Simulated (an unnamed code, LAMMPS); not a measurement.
# Glassy CaAl2SiO6 (120 atoms) under strain

Aim: relax glassy CaAl2SiO6 (120 atoms), then change its volume and shape to read moduli from the stress.

Method: Kohn-Sham DFT, PBE, PAW (set soft_2), plane waves, in the unnamed code.

## (1) The structure

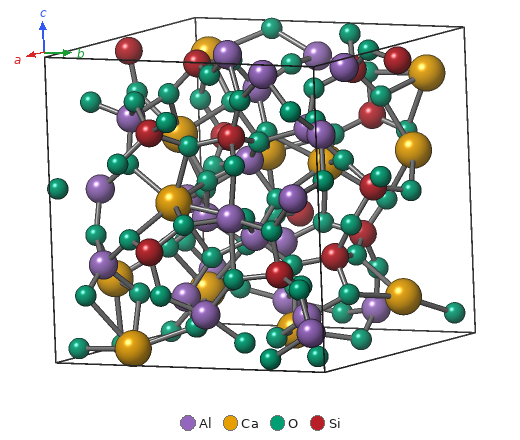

The cell as given, slightly off an axis (aluminium purple, calcium orange, oxygen teal, silicon red). Bonds to atoms that aren't drawn are left out. Some periodic images of atoms are drawn too.

The cell holds 120 atoms: 24 Al, 12 Ca, 72 O and 12 Si. Its edges and angles: a = 11.248 Å, b = 11.248 Å, c = 11.248 Å, α = 90.0°, β = 90.0°, γ = 90.0°. 120 atoms (24 Al, 12 Ca, 72 O, 12 Si) placed at random at 2.9 g/cm³, melted at 4500 K for 20 ps at fixed volume with the Morse and Coulomb pair potential with partial charges (Pedone, Malavasi, Menziani, Cormack and Segre, J. Phys. Chem. B 110, 11780 (2006)). Quenched from 4500 K to 300 K at 20 K/ps and fixed volume, held 20 ps at zero pressure.

Limits known from the start: The quench rate of 20 K/ps is many orders above laboratory rates, so the cell is likely richer in defects and strain than a real sample. The starting topology of bonds comes from the classical model, and needn't be the one that DFT or experiment would give. Only the Γ point is sampled.

## (2) Single point at the start

A single point comes first, to see the forces before anything moves.

The input, input.yaml:

```yaml
crystal:
  lattice:
    - [11.24782, 0.0, 0.0]
    - [0.0, 11.24782, 0.0]
    - [0.0, 0.0, 11.24782]
  atoms:
    - { symbol: Al, position: [0.52514, 0.70291, 0.72726] }
    - { symbol: Al, position: [0.72908, 0.96114, 0.96148] }
    - { symbol: Al, position: [0.47548, 0.2837, 0.41708] }
    - { symbol: Al, position: [0.33028, 0.40784, 0.82371] }
    - { symbol: Al, position: [0.27521, 0.10094, 0.44572] }
    - { symbol: Al, position: [0.06492, 0.48697, 0.89818] }
    - { symbol: Al, position: [0.9747, 0.94059, 0.12287] }
    - { symbol: Al, position: [0.63957, 0.73753, 0.12526] }
    - { symbol: Al, position: [0.7168, 0.02872, 0.53308] }
    - { symbol: Al, position: [0.92675, 0.86426, 0.55433] }
    - { symbol: Al, position: [0.58928, 0.52677, 0.37713] }
    - { symbol: Al, position: [0.12229, 0.37261, 0.10266] }
    - { symbol: Al, position: [0.86373, 0.59384, 0.47252] }
    - { symbol: Al, position: [0.67589, 0.3111, 0.18274] }
    - { symbol: Al, position: [0.51139, 0.47125, 0.6142] }
    - { symbol: Al, position: [0.85518, 0.72788, 0.9474] }
    - { symbol: Al, position: [0.86799, 0.1158, 0.30714] }
    - { symbol: Al, position: [0.09288, 0.68616, 0.08117] }
    - { symbol: Al, position: [0.73105, 0.52885, 0.99] }
    - { symbol: Al, position: [0.74108, 0.87222, 0.7401] }
    - { symbol: Al, position: [0.26373, 0.4458, 0.31433] }
    - { symbol: Al, position: [0.13794, 0.11031, 0.19559] }
    - { symbol: Al, position: [0.90938, 0.51369, 0.16138] }
    - { symbol: Al, position: [0.71471, 0.15144, 0.76909] }
    - { symbol: Ca, position: [0.19312, 0.3604, 0.5972] }
    - { symbol: Ca, position: [0.43823, 0.1737, 0.68017] }
    - { symbol: Ca, position: [0.75828, 0.32463, 0.50203] }
    - { symbol: Ca, position: [0.62686, 0.0205, 0.22809] }
    - { symbol: Ca, position: [0.0582, 0.88776, 0.85398] }
    - { symbol: Ca, position: [0.30908, 0.91223, 0.15516] }
    - { symbol: Ca, position: [0.39187, 0.23006, 0.16709] }
    - { symbol: Ca, position: [0.19011, 0.90228, 0.61922] }
    - { symbol: Ca, position: [0.88288, 0.22386, 0.03885] }
    - { symbol: Ca, position: [0.29332, 0.63404, 0.58182] }
    - { symbol: Ca, position: [0.38561, 0.54644, 0.04442] }
    - { symbol: Ca, position: [0.19169, 0.15343, 0.90788] }
    - { symbol: O, position: [0.37846, 0.46476, 0.68847] }
    - { symbol: O, position: [0.98588, 0.11269, 0.22109] }
    - { symbol: O, position: [0.58479, 0.01386, 0.00606] }
    - { symbol: O, position: [0.11871, 0.99306, 0.08022] }
    - { symbol: O, position: [0.86136, 0.01007, 0.02945] }
    - { symbol: O, position: [0.55257, 0.33584, 0.54783] }
    - { symbol: O, position: [0.83526, 0.61361, 0.06292] }
    - { symbol: O, position: [0.8984, 0.61659, 0.27936] }
    - { symbol: O, position: [0.98021, 0.24611, 0.6549] }
    - { symbol: O, position: [0.78938, 0.40741, 0.10382] }
    - { symbol: O, position: [0.92237, 0.2471, 0.39995] }
    - { symbol: O, position: [0.26843, 0.27689, 0.76801] }
    - { symbol: O, position: [0.43187, 0.3743, 0.92785] }
    - { symbol: O, position: [0.51743, 0.16113, 0.32154] }
    - { symbol: O, position: [0.39413, 0.86388, 0.97155] }
    - { symbol: O, position: [0.58732, 0.2234, 0.83394] }
    - { symbol: O, position: [0.4312, 0.01713, 0.81219] }
    - { symbol: O, position: [0.74268, 0.78011, 0.24175] }
    - { symbol: O, position: [0.76768, 0.03515, 0.38876] }
    - { symbol: O, position: [0.71701, 0.56225, 0.4527] }
    - { symbol: O, position: [0.2366, 0.46788, 0.16539] }
    - { symbol: O, position: [0.99333, 0.39583, 0.23006] }
    - { symbol: O, position: [0.13047, 0.7197, 0.22032] }
    - { symbol: O, position: [0.51385, 0.84328, 0.41516] }
    - { symbol: O, position: [0.8627, 0.83032, 0.82916] }
    - { symbol: O, position: [0.78883, 0.40482, 0.69415] }
    - { symbol: O, position: [0.61643, 0.56813, 0.69062] }
    - { symbol: O, position: [0.23266, 0.06332, 0.30131] }
    - { symbol: O, position: [0.83169, 0.23273, 0.83926] }
    - { symbol: O, position: [0.87106, 0.61811, 0.64698] }
    - { symbol: O, position: [0.23548, 0.70726, 0.99934] }
    - { symbol: O, position: [0.21356, 0.47287, 0.89078] }
    - { symbol: O, position: [0.72077, 0.81865, 0.01009] }
    - { symbol: O, position: [0.93864, 0.88255, 0.25797] }
    - { symbol: O, position: [0.60892, 0.60521, 0.05039] }
    - { symbol: O, position: [0.54712, 0.6374, 0.28103] }
    - { symbol: O, position: [0.48355, 0.55418, 0.48711] }
    - { symbol: O, position: [0.24542, 0.81976, 0.80077] }
    - { symbol: O, position: [0.72874, 0.01176, 0.8182] }
    - { symbol: O, position: [0.44126, 0.78178, 0.61511] }
    - { symbol: O, position: [0.7585, 0.1847, 0.20224] }
    - { symbol: O, position: [0.52535, 0.8324, 0.18837] }
    [... 36 atom lines left out ...]
    - { symbol: Si, position: [0.04367, 0.11664, 0.62211] }
    - { symbol: Si, position: [0.56841, 0.32232, 0.93386] }
    - { symbol: Si, position: [0.8645, 0.7685, 0.29527] }
    - { symbol: Si, position: [0.76061, 0.5486, 0.72404] }
    - { symbol: Si, position: [0.3216, 0.76215, 0.89683] }
    - { symbol: Si, position: [0.4836, 0.76196, 0.30334] }
kpoints:
  mp_grid: { grid: [1, 1, 1] }
hamiltonian:
  xc: pbe
scf:
  occupations: { method: gaussian, width: 0.025 }
output:
  forces: true
```

On the command line:

```
> dft run input.yaml --threads 4 --pin off --max-ram 8192MiB --backend cpu --events-out ev --progress --plain --runs-dir out
```

Numbers of over 12 decimals in the logs are rounded to 6 here.

What it wrote:

```text
[...]
Pseudopotentials: kind: paw
Pseudopotential: Al, paw, valence charge 3, recommended cutoff 420 eV (normal), Al.paw
Pseudopotential: Ca, paw, valence charge 10, recommended cutoff 420 eV (normal), Ca.paw
Pseudopotential: O, paw, valence charge 6, recommended cutoff 420 eV (normal), O.paw
Pseudopotential: Si, paw, valence charge 4, recommended cutoff 420 eV (normal), Si.paw
[... 5 lines on functional and potentials left out ...]
Crystal: 120 atoms, lattice volume = 1423.001 Å³
Basis set: ecut = 420 eV, 27825 PW (Γ), exchange–correlation on 160×160×160 points (8 copies of the dense FFT grid, shifted against one another)
Bands: 456, of which v1, the nominal top of the filled ones, is band 336 counted from 1 (335 counted from 0)
Symmetry: 1 space group operations
Space group: P1 (ITA 1), of the structure as read, at distance tolerance 1.1e-4 Å
k-points: 1
[... 9 lines on functional and potentials left out ...]
Initial density: superposition of atomic densities (neutral atoms: chi_scale 0, normalization atom), corrected by the library's trained network
Initial wavefunctions: pseudopotential atomic-orbital guess
[...]
SCF iter   1: F=—  HF=-83343.568320 eV  |F-HF|=—  |Δ(HF+E_count)|=         —  Δρ=2.38e-3  dr2=1.26e-1  ethr=1.77e-3  ⟨swp⟩=7.0  Hψ=2171  notcnv=0  defer=88
preconditioner: auto → Resta (q_TF=auto, 2.408 Å⁻¹)  ε∞=3.6  [insulator: Δε(μ)=3.502 eV  Ē_g=15.630 eV  σ=0.025 eV  W_gap=1.00  n_scr=340 (ndim 8)  ℏωp=25.1 eV  f_vac=0.039  D(μ)=0.00/eV (n_scr^D=0)  ε∞_Penn≈3.6]
SCF iter   2: F=—  HF=-83343.556050 eV  |F-HF|=—  |Δ(HF+E_count)|=   1.23e-2  Δρ=1.24e-3  dr2=3.09e-2  ethr=1.88e-5  ⟨swp⟩=2.0  Hψ=854  notcnv=0  defer=115
SCF iter   3: F=—  HF=-83343.556656 eV  |F-HF|=—  |Δ(HF+E_count)|=   6.06e-4  Δρ=5.77e-4  dr2=7.74e-3  ethr=4.59e-6  ⟨swp⟩=2.0  Hψ=567  notcnv=0  defer=48
automatic band count: iteration 3 solves 389 bands in place of 456: the levels show a gap, and the empty bands left out lie too high to hold charge; the band table lists the bands solved (type scf.n_extra_bands for more)
SCF iter   4: F=—  HF=-83343.556026 eV  |F-HF|=—  |Δ(HF+E_count)|=   6.30e-4  Δρ=1.87e-4  dr2=5.77e-4  ethr=1.15e-6  ⟨swp⟩=2.0  Hψ=562  notcnv=0  defer=48
SCF iter   5: F=—  HF=-83343.556067 eV  |F-HF|=—  |Δ(HF+E_count)|=   4.15e-5  Δρ=1.16e-4  dr2=1.70e-4  ethr=8.59e-8  ⟨swp⟩=2.0  Hψ=562  notcnv=0  defer=48
SCF iter   6: F=—  HF=-83343.556030 eV  |F-HF|=—  |Δ(HF+E_count)|=   3.76e-5  Δρ=4.51e-5  dr2=2.67e-5  ethr=2.53e-8  ⟨swp⟩=2.0  Hψ=562  notcnv=0  defer=48
SCF iter   7: F=—  HF=-83343.553343 eV  |F-HF|=—  |Δ(HF+E_count)|=   2.69e-3  Δρ=1.50e-5  dr2=2.91e-6  ethr=3.98e-9  ⟨swp⟩=2.0  Hψ=716  notcnv=0  defer=48
SCF iter   8: F=—  HF=-83343.553345 eV  |F-HF|=—  |Δ(HF+E_count)|=   1.60e-6  Δρ=8.28e-6  dr2=8.92e-7  ethr=4.33e-10  ⟨swp⟩=2.0  Hψ=584  notcnv=0  defer=48
SCF iter   9: F=-83343.553345 eV  HF=-83343.553345 eV  |F-HF|=2.46e-9  |Δ(HF+E_count)|=   3.37e-7  Δρ=2.52e-6  dr2=8.35e-8  ethr=1.49e-11  ⟨swp⟩=3.0  Hψ=1304  notcnv=0
SCF 1 converged in 9 iterations: F = -83343.553345 eV  dr2 = 8.35e-8
[...]
SCF converged after 9 iterations
Free energy (F): -83343.553345 eV
Harris-Foulkes:  -83343.553345 eV  (|F-HF|=2.46e-9)
Internal energy: -83343.553345 eV  (E = F + TS)
E sigma→0 (E₀):  -83343.553345 eV
Fermi energy:    7.652247 eV
--- Per-component energies (eV) ---
[...]
Σ components = -83343.553345   (vs F -83343.553345, Δ=0.00e0)
--- Forces (eV/Å), atoms counted from 1 ---
  atom   1  Al    -1.79710220    -0.32323944     0.42645499
  atom   2  Al     0.04954841     0.05313888     1.37852753
  atom   3  Al     1.09886025     0.22868199    -1.79498031
  atom   4  Al    -1.77180171    -0.71457277    -1.33707222
[...]
atom 120  Si    -0.18478235    -0.96590918     0.96031455
  max |Σ_I F_I| component: 1.20e-4 eV/Å
```

Run time: 8.4 s. Hardware: 4 threads of Intel Xeon 6975P-C (Granite Rapids), shared host; peak memory 2.1 GiB; 31 s of CPU time.

Reading the cycles: dr2 is the Hartree energy of the density residual (eV), the measure of convergence; HF is the Harris–Foulkes estimate of the energy, which meets the free energy F at convergence.

The r.m.s. force at the start is 1.2 eV/Å.

## (3) Cell and atoms relaxed

Cell and atoms are freed together, to release stress as well as forces.

The input, input.yaml:

```yaml
crystal:
  lattice:
    - [11.24782, 0.0, 0.0]
    - [0.0, 11.24782, 0.0]
    - [0.0, 0.0, 11.24782]
  atoms:
    [... the 120 atom lines of step 2 ...]
kpoints:
  mp_grid: { grid: [1, 1, 1] }
hamiltonian:
  xc: pbe
scf:
  occupations: { method: gaussian, width: 0.025 }
output:
  forces: true
relax:
  f_tol: 0.05
  max_steps: 150
  cell: {}
```

What it wrote:

```text
[...]
Crystal: 120 atoms, lattice volume = 1423.001 Å³
Basis set: ecut = 420 eV, 27825 PW (Γ), exchange–correlation on 160×160×160 points (8 copies of the dense FFT grid, shifted against one another)
Bands: 456, of which v1, the nominal top of the filled ones, is band 336 counted from 1 (335 counted from 0)
Symmetry: 1 space group operations
[...]
k-points: 1
[...]
SCF iter   1: F=—  HF=-83343.568320 eV  |F-HF|=—  |Δ(HF+E_count)|=         —  Δρ=2.38e-3  dr2=1.26e-1  ethr=1.77e-3  ⟨swp⟩=7.0  Hψ=2171  notcnv=0  defer=88
[...]
SCF iter   9: F=-83343.553345 eV  HF=-83343.553345 eV  |F-HF|=1.27e-9  |Δ(HF+E_count)|=   3.36e-7  Δρ=2.52e-6  dr2=8.37e-8  ethr=1.49e-11  ⟨swp⟩=3.0  Hψ=1359  notcnv=0
SCF 1 converged in 9 iterations: F = -83343.553345 eV  dr2 = 8.37e-8
[...]
relax step   1: F+E_penalty+E_count = -83343.55334530 eV  Δ(F+E_penalty+E_count) = +0.000e0 eV  max|allowed force component| = 4.845e0 eV/Å  Δτ_max = 0.0000 Å  P = +8.868 GPa  Ω = 1423.001 Å³  (9 SCF iters, dr2 threshold 1.00e-7 eV, accepted)
[... from here on, the SCF cycles and remarks between the steps are left out ...]
relax step   2: F+E_penalty+E_count = -83349.72050984 eV  Δ(F+E_penalty+E_count) = -6.167e0 eV  max|allowed force component| = 2.605e0 eV/Å  Δτ_max = 0.1925 Å  P = +4.420 GPa  Ω = 1449.616 Å³  energy of the carried Pulay correction = -9.750e-2 eV  (8 SCF iters, dr2 threshold 1.20e-5 eV, accepted)
relax step   3: F+E_penalty+E_count = -83352.66159706 eV  Δ(F+E_penalty+E_count) = -2.941e0 eV  max|allowed force component| = 1.010e0 eV/Å  Δτ_max = 0.2000 Å  P = +0.849 GPa  Ω = 1473.977 Å³  energy of the carried Pulay correction = -1.852e-1 eV  (8 SCF iters, dr2 threshold 1.20e-5 eV, accepted)
relax step   4: F+E_penalty+E_count = -83353.06537226 eV  Δ(F+E_penalty+E_count) = -4.038e-1 eV  max|allowed force component| = 5.519e-1 eV/Å  Δτ_max = 0.2000 Å  P = +0.321 GPa  Ω = 1478.162 Å³  energy of the carried Pulay correction = -2.001e-1 eV  (7 SCF iters, dr2 threshold 1.20e-5 eV, accepted)
relax step   5: F+E_penalty+E_count = -83353.25987626 eV  Δ(F+E_penalty+E_count) = -1.945e-1 eV  max|allowed force component| = 4.236e-1 eV/Å  Δτ_max = 0.2000 Å  P = +0.052 GPa  Ω = 1482.386 Å³  energy of the carried Pulay correction = -2.151e-1 eV  (7 SCF iters, dr2 threshold 1.20e-5 eV, accepted)
relax step   6: F+E_penalty+E_count = -83353.34273977 eV  Δ(F+E_penalty+E_count) = -8.286e-2 eV  max|allowed force component| = 2.147e-1 eV/Å  Δτ_max = 0.2000 Å  P = -0.004 GPa  Ω = 1485.835 Å³  energy of the carried Pulay correction = -2.273e-1 eV  (7 SCF iters, dr2 threshold 1.12e-5 eV, accepted)
relax step   7: F+E_penalty+E_count = -83353.42997328 eV  Δ(F+E_penalty+E_count) = -8.723e-2 eV  max|allowed force component| = 2.483e-1 eV/Å  Δτ_max = 0.2000 Å  P = -0.012 GPa  Ω = 1485.804 Å³  energy of the carried Pulay correction = -2.272e-1 eV  (8 SCF iters, dr2 threshold 2.88e-6 eV, accepted)
relax step   8: F+E_penalty+E_count = -83353.48882665 eV  Δ(F+E_penalty+E_count) = -5.885e-2 eV  max|allowed force component| = 1.394e-1 eV/Å  Δτ_max = 0.2000 Å  P = +0.006 GPa  Ω = 1484.186 Å³  energy of the carried Pulay correction = -2.215e-1 eV  (8 SCF iters, dr2 threshold 3.85e-6 eV, accepted)
relax step   9: F+E_penalty+E_count = -83353.50334610 eV  Δ(F+E_penalty+E_count) = -1.452e-2 eV  max|allowed force component| = 3.908e-1 eV/Å  Δτ_max = 0.0996 Å  P = -0.119 GPa  Ω = 1484.394 Å³  energy of the carried Pulay correction = -2.222e-1 eV  (7 SCF iters, dr2 threshold 1.21e-6 eV, accepted)
relax step  10: F+E_penalty+E_count = -83353.57569317 eV  Δ(F+E_penalty+E_count) = -7.235e-2 eV  max|allowed force component| = 2.201e-1 eV/Å  Δτ_max = 0.2000 Å  P = -0.063 GPa  Ω = 1481.639 Å³  energy of the carried Pulay correction = -2.125e-1 eV  (7 SCF iters, dr2 threshold 9.54e-6 eV, accepted)
relax step  11: F+E_penalty+E_count = -83353.66433365 eV  Δ(F+E_penalty+E_count) = -8.864e-2 eV  max|allowed force component| = 2.143e-1 eV/Å  Δτ_max = 0.2000 Å  P = -0.083 GPa  Ω = 1478.230 Å³  energy of the carried Pulay correction = -2.003e-1 eV  (8 SCF iters, dr2 threshold 3.03e-6 eV, accepted)
relax step  12: F+E_penalty+E_count = -83353.55362325 eV  Δ(F+E_penalty+E_count) = +1.107e-1 eV  max|allowed force component| = 9.892e-1 eV/Å  Δτ_max = 0.1804 Å  P = +0.555 GPa  Ω = 1472.138 Å³  energy of the carried Pulay correction = -1.786e-1 eV  (8 SCF iters, dr2 threshold 2.87e-6 eV, rejected (line search))
relax step  13: F+E_penalty+E_count = -83353.74366465 eV  Δ(F+E_penalty+E_count) = -7.933e-2 eV  max|allowed force component| = 1.592e-1 eV/Å  Δτ_max = 0.0902 Å  P = -0.060 GPa  Ω = 1476.931 Å³  energy of the carried Pulay correction = -1.957e-1 eV  (12 SCF iters, accepted)
relax step  14: F+E_penalty+E_count = -83353.80394213 eV  Δ(F+E_penalty+E_count) = -6.028e-2 eV  max|allowed force component| = 1.571e-1 eV/Å  Δτ_max = 0.0975 Å  P = +0.089 GPa  Ω = 1475.091 Å³  energy of the carried Pulay correction = -1.892e-1 eV  (7 SCF iters, dr2 threshold 1.58e-6 eV, accepted)
relax step  15: F+E_penalty+E_count = -83353.83335863 eV  Δ(F+E_penalty+E_count) = -2.942e-2 eV  max|allowed force component| = 1.044e-1 eV/Å  Δτ_max = 0.1500 Å  P = -0.022 GPa  Ω = 1475.426 Å³  energy of the carried Pulay correction = -1.904e-1 eV  (7 SCF iters, dr2 threshold 1.54e-6 eV, accepted)
relax step  16: F+E_penalty+E_count = -83353.83642801 eV  Δ(F+E_penalty+E_count) = -3.069e-3 eV  max|allowed force component| = 1.099e-1 eV/Å  Δτ_max = 0.0248 Å  P = -0.004 GPa  Ω = 1475.406 Å³  energy of the carried Pulay correction = -1.903e-1 eV  (7 SCF iters, dr2 threshold 6.81e-7 eV, accepted)
relax step  17: F+E_penalty+E_count = -83353.83361931 eV  Δ(F+E_penalty+E_count) = +2.809e-3 eV  max|allowed force component| = 1.885e-1 eV/Å  Δτ_max = 0.0521 Å  P = -0.015 GPa  Ω = 1475.908 Å³  energy of the carried Pulay correction = -1.921e-1 eV  (7 SCF iters, dr2 threshold 7.54e-7 eV, rejected (line search))
relax step  18: F+E_penalty+E_count = -83353.84057111 eV  Δ(F+E_penalty+E_count) = -4.143e-3 eV  max|allowed force component| = 9.183e-2 eV/Å  Δτ_max = 0.0261 Å  P = +0.006 GPa  Ω = 1475.566 Å³  energy of the carried Pulay correction = -1.909e-1 eV  (10 SCF iters, accepted)
relax step  19: F+E_penalty+E_count = -83353.84401969 eV  Δ(F+E_penalty+E_count) = -3.449e-3 eV  max|allowed force component| = 2.320e-2 eV/Å  Δτ_max = 0.0185 Å  P = -0.013 GPa  Ω = 1475.707 Å³  energy of the carried Pulay correction = -1.914e-1 eV  (7 SCF iters, dr2 threshold 5.27e-7 eV, accepted)
relax step  20: F+E_penalty+E_count = -83354.15310418 eV  Δ(F+E_penalty+E_count) = -3.091e-1 eV  max|allowed force component| = 2.562e-2 eV/Å  Δτ_max = 0.0000 Å  P = +0.344 GPa  Ω = 1475.707 Å³  stress off target by 6.36e-1 GPa  SCF on the basis re-selected at this cell (its energy is not comparable with the rows above)  (8 SCF iters)
relax step  21: F+E_penalty+E_count = -83354.11554966 eV  Δ(F+E_penalty+E_count) = +3.755e-2 eV  max|allowed force component| = 1.293e-1 eV/Å  Δτ_max = 0.1500 Å  P = -0.104 GPa  Ω = 1482.682 Å³  energy of the carried Pulay correction = -2.565e-2 eV  (8 SCF iters, dr2 threshold 1.01e-6 eV, rejected (line search))
relax step  22: F+E_penalty+E_count = -83354.14761243 eV  Δ(F+E_penalty+E_count) = +5.492e-3 eV  max|allowed force component| = 3.838e-2 eV/Å  Δτ_max = 0.0428 Å  P = -0.015 GPa  Ω = 1480.901 Å³  energy of the carried Pulay correction = -1.898e-2 eV  (12 SCF iters, accepted)
relax step  23: F+E_penalty+E_count = -83354.16905329 eV  Δ(F+E_penalty+E_count) = -2.144e-2 eV  max|allowed force component| = 3.824e-2 eV/Å  Δτ_max = 0.0000 Å  P = -0.007 GPa  Ω = 1480.901 Å³  stress off target by 3.70e-2 GPa  SCF on the basis re-selected at this cell (its energy is not comparable with the rows above)  (5 SCF iters)
[...]
SCF converged after 5 iterations
Free energy (F): -83354.169053 eV
[...]
Internal energy: -83354.169053 eV  (E = F + TS)
E sigma→0 (E₀):  -83354.169053 eV
Fermi energy:    7.043465 eV
[...]
--- Forces (eV/Å), atoms counted from 1 ---
  atom   1  Al    -0.00780587     0.00751697    -0.00342704
  atom   2  Al     0.00791377    -0.01052859    -0.01245421
  atom   3  Al    -0.02751095     0.00547368    -0.01246475
  atom   4  Al     0.00374245     0.00966514    -0.02878060
  atom   5  Al    -0.01275220    -0.00321292     0.00418800
  atom   6  Al    -0.00881333     0.00594067    -0.00279432
  atom   7  Al     0.01869844     0.00435752    -0.00428264
  atom   8  Al    -0.01160051     0.01614459     0.00935368
  atom   9  Al     0.00386921    -0.01129720    -0.00367782
  atom  10  Al     0.02120174    -0.00313453    -0.01154246
  atom  11  Al     0.00036506     0.01909193    -0.02182309
  atom  12  Al    -0.00785579     0.00129602     0.01187483
  atom  13  Al    -0.01749327    -0.02208276    -0.00659176
  atom  14  Al    -0.00857504     0.01705440     0.01539056
[...]
atom 119  Si     0.00302919     0.01239754     0.01396510
  atom 120  Si     0.01109437    -0.00320823    -0.00826957
  max |Σ_I F_I| component: 5.57e-5 eV/Å
--- Stress (GPa, compression-positive) ---
        0.000225       0.027797      -0.002886
        0.027796      -0.008777      -0.015689
       -0.002886      -0.015685      -0.012350
  P = ⅓ Tr σ = -0.0070 GPa (-0.070 kbar)
--- Relaxed structure (21 steps of the walk, 18 accepted, 2 SCFs on fresh bases) ---
  F+E_penalty+E_count = -83354.16905329 eV   max|allowed force component| = 3.824e-2 eV/Å   (the final SCF, on the basis selected at the relaxed cell)
  cell:  # Å, volume = 1480.9009 Å³
    - [11.317207, 0.301032, 0.111350]
    - [0.301032, 11.469335, -0.129136]
    - [0.111350, -0.129136, 11.419613]
  atoms:
    - { symbol: Al, position: [0.518372, 0.710767, 0.714565] }
    - { symbol: Al, position: [0.737607, 0.961446, 0.973438] }
    - { symbol: Al, position: [0.479473, 0.281059, 0.419926] }
    - { symbol: Al, position: [0.320316, 0.396190, 0.828841] }
[...]
- { symbol: Si, position: [0.489702, 0.763868, 0.300500] }
```

Wall time 3.4 min (4 threads); peak memory 2.2 GiB.

The relaxation converged after 21 steps, with a largest force component of 0.038 eV/Å.

(Continued in part 2 of 3.)

[Logs are printed without paths, hosts, clocks, repeated set-up lines and the standing remarks that a program may print on its own settings, such as how far it seeks lower states.]

[Hosts, paths, dates, database ids (printed as entryN), source tags and the programs' standing remarks are cut or masked in the printed files.]
